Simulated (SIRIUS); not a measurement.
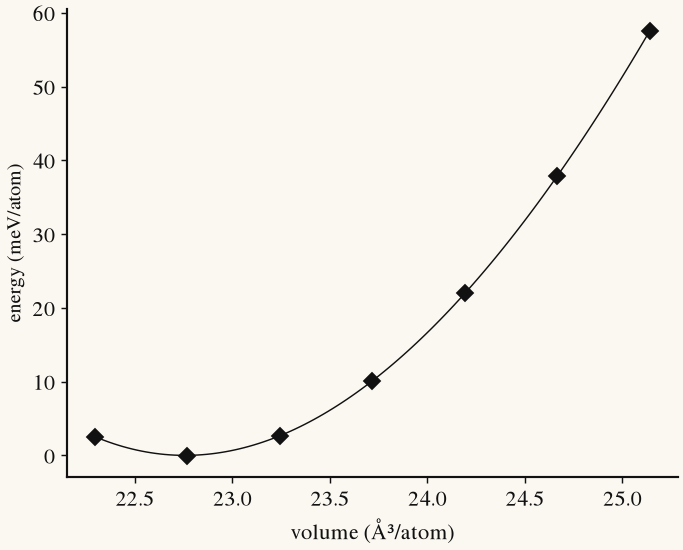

Caption: Energy against volume for Zr, space group Im-3m (No. 229).

A third-order Birch–Murnaghan fit gives V0 = 22.76 Å³/atom, B0 = 84.3 GPa. The energy is 2.54 meV/atom at volume 22.30 Å³/atom and 57.60 meV/atom at 25.14 Å³/atom; the lowest computed point is at volume 22.77 Å³/atom (−0.02 meV/atom), and no other minimum shows.

Method: plane-wave DFT, no spin polarisation; energies at scaled volumes of the given cell, shape and fractions fixed, counted from the fit's minimum, third-order Birch-Murnaghan fit (SIRIUS 7.10.0). Level: PBE.

k mesh 10×10×10; occupations Fermi–Dirac; smearing width 0.05 eV; potentials dojo sr pbe 0.4.1 standard; wave cutoff 914.8 eV; density cutoff 3659 eV.

Cell as given: a = 3.135 Å, b = 3.135 Å, c = 3.135 Å, α = 109.47°, β = 109.47°, γ = 109.47°; 1 atom.

The PBE equation of state behind this needed 93 s of wall time on one thread of Arm Neoverse V2. The host was shared, so the time is rough.
